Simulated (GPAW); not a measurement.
The F K edge of atom 3 in CsHF2 (I4/mcm), with 1 H at 1.14 Å and 4 Cs at 3.08 Å (5-fold, site symmetry m2m), was computed in 2 ways: excited-electron core hole (neutral cell) and full core hole (charged cell). Program and functional: GPAW, LDA, Gaussian full width 0.9 eV up to 4 eV, rising linearly to 3.5 eV at 25 eV; cells of 8 atoms.

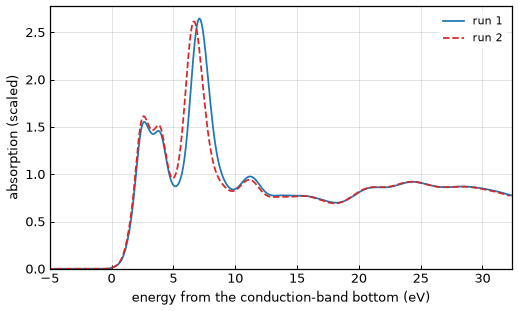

Each run is counted from its own lowest empty level or Fermi level and scaled to a mean of 1 over its first 20 eV.

Which run is which?

Run 1: excited-electron core hole (neutral cell) (area from −2 to 6 eV 5.5, main maxima 2.6 eV (1.55), 7.1 eV (2.65) and 11.2 eV (0.98)). Run 2: full core hole (charged cell) (area from −2 to 6 eV 6.0, main maxima 2.6 eV (1.61), 3.8 eV (1.52), 6.7 eV (2.62) and 11.1 eV (0.94)). 

Run times and hardware (GPAW, LDA, CsHF2, 8 atoms, cutoff 500 eV), all on 4 MPI ranks of Intel Xeon Platinum 8488C (Sapphire Rapids), shared host:

| run | k-mesh | spectrum's k-mesh | empty bands | core hole | wall time |
| --- | --- | --- | --- | --- | --- |
| SCF | 6×6×6 | – | – | – | 28 s |
| core-level spectrum | 4×4×4 | 5×5×5 | 89 | FCH | 50 s |
| core-level spectrum | 4×4×4 | 5×5×5 | 89 | XCH | 51 s |

[Hosts, paths, dates, database ids (printed as entryN), source tags and the programs' standing remarks are cut or masked in the printed files.]

[Lists of maxima count a maximum above −3 eV only where it reaches 4 % of the highest in the window and stands out from its surroundings by 2 % of it (1.5 % where it reaches 55 %); shoulders and weaker maxima are passed over, and of the rest the first, up to two pre-edge ones and the few strongest are named.]
